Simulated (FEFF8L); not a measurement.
# Fine structure above the Ge K edge of SmFe₂Ge₂

SmFe₂Ge₂ in the tetragonal space group I4/mmm; a = 3.969 Å and c = 10.904 Å. The EXAFS of the Ge atoms was computed with FEFF from the structure: scattering paths within 5.1 Å, amplitude factor 0.9. Left: the oscillations, weighted by k². Right: the size of their Fourier transform over k from 3 to 14.5 1/Å. Ticks at the foot mark the neighbours' distances.

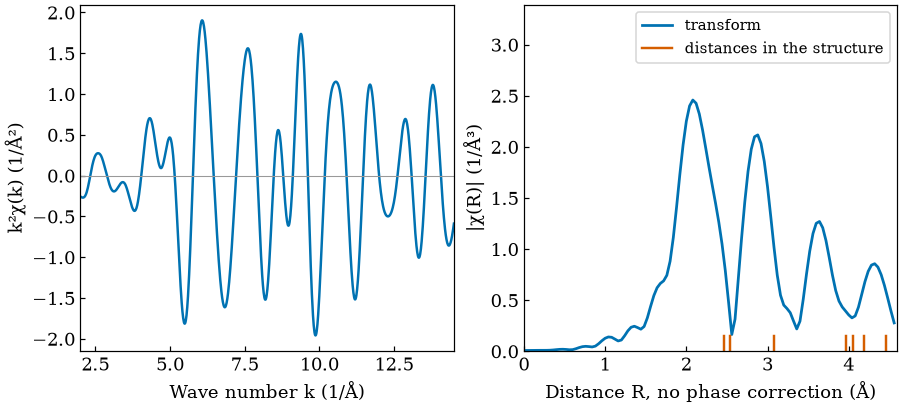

The transform's highest peak stands at 2.09 Å, 0.39 Å short of the nearest shell (four Fe at 2.46 Å and one Ge at 2.54 Å): without a phase correction peaks appear at too small a distance. Farther out follow four Sm at 3.08 Å, four Ge at 3.97 Å and four Ge at 4.05 Å. Thermal motion is put in for 20 K by a Debye model, whose Debye temperature of 260 K is assumed. One Debye temperature serves for all pairs, so stiff bonds are damped too much and soft ones too little. The cell is a computed one, so distances may differ a little from measured ones.

Run time: 1.2 s on 1 thread of Arm Neoverse N1, shared host (FEFF8L, EXAFS paths, SmFe2Ge2, core hole full).
